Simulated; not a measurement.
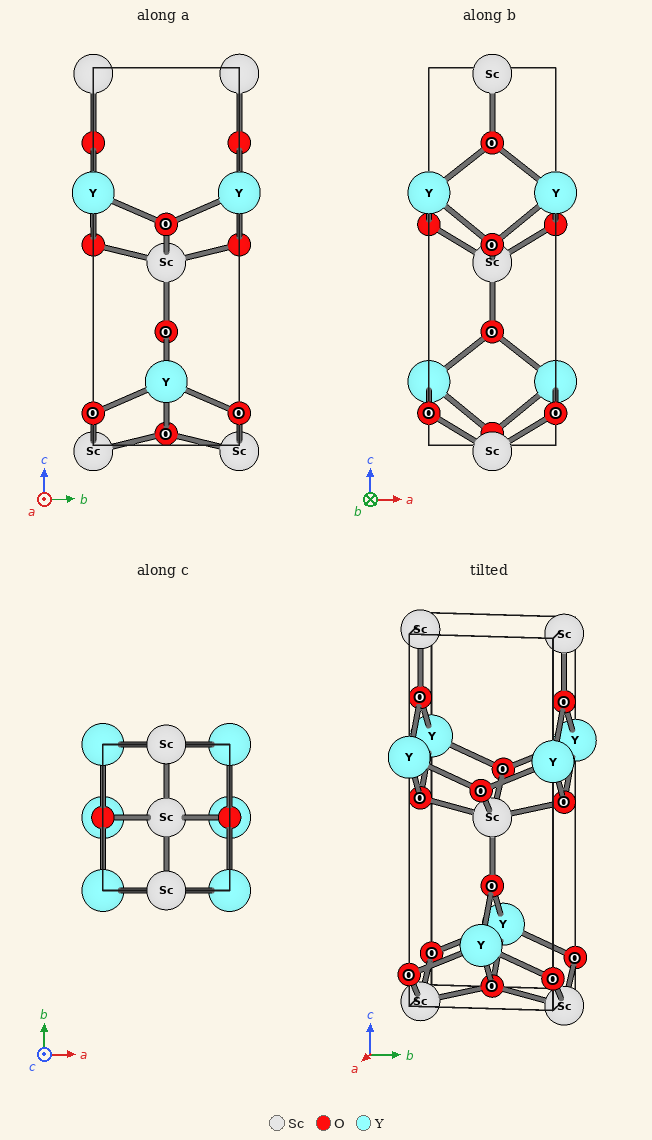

An orthographic ball-and-stick view of the structure, along the a axis, along the b axis, along the c axis and slightly off an axis. The wireframe shows the drawn cell (a repeat of the simulation cell).

Lattice parameters: a = 3.5838 Å, b = 4.1318 Å, c = 10.6834 Å, α = 89.962°, β = 90.000°, γ = 90.000°.

Express the structure as a CIF in P1 with every atom of the cell, with free fractional coordinates to two decimals.

```cif
data_structure
_symmetry_space_group_name_H-M 'P 1'
_symmetry_Int_Tables_number 1
_cell_length_a 3.5838
_cell_length_b 4.1318
_cell_length_c 10.6834
_cell_angle_alpha 89.962
_cell_angle_beta 90.000
_cell_angle_gamma 90.000
_cell_volume 158.20
loop_
_atom_site_label
_atom_site_type_symbol
_atom_site_fract_x
_atom_site_fract_y
_atom_site_fract_z
_atom_site_occupancy
Sc1 Sc 0.50 0.00 0.98 1
O1 O 0.50 0.00 0.80 1
Sc2 Sc 0.50 0.50 0.48 1
O2 O 0.50 0.50 0.30 1
O3 O 0.50 0.00 0.53 1
O4 O 0.50 0.50 0.03 1
Y1 Y 0.00 0.00 0.67 1
O5 O 0.00 0.50 0.59 1
Y2 Y 0.00 0.50 0.17 1
O6 O 0.00 0.00 0.09 1
```

The model was built from a structure type filled with these elements by a generator (whether the compound takes this form wasn't checked). Earlier steps of the study, as a rule a relaxation of our own, may have changed the cell and positions, so they can lie some per cent off the listed ones. A calculation with the program used it as input.

The run behind this (5 atoms in its input) took 3.8 min on one thread of Arm Neoverse V1, with a peak memory of 1.6 GiB. Command: `dft run input.yaml --threads 1 --pin off --max-ram 2560MiB --backend cpu --events-out ev --progress --plain --runs-dir out`. The host was shared with other jobs. The program was a development build.
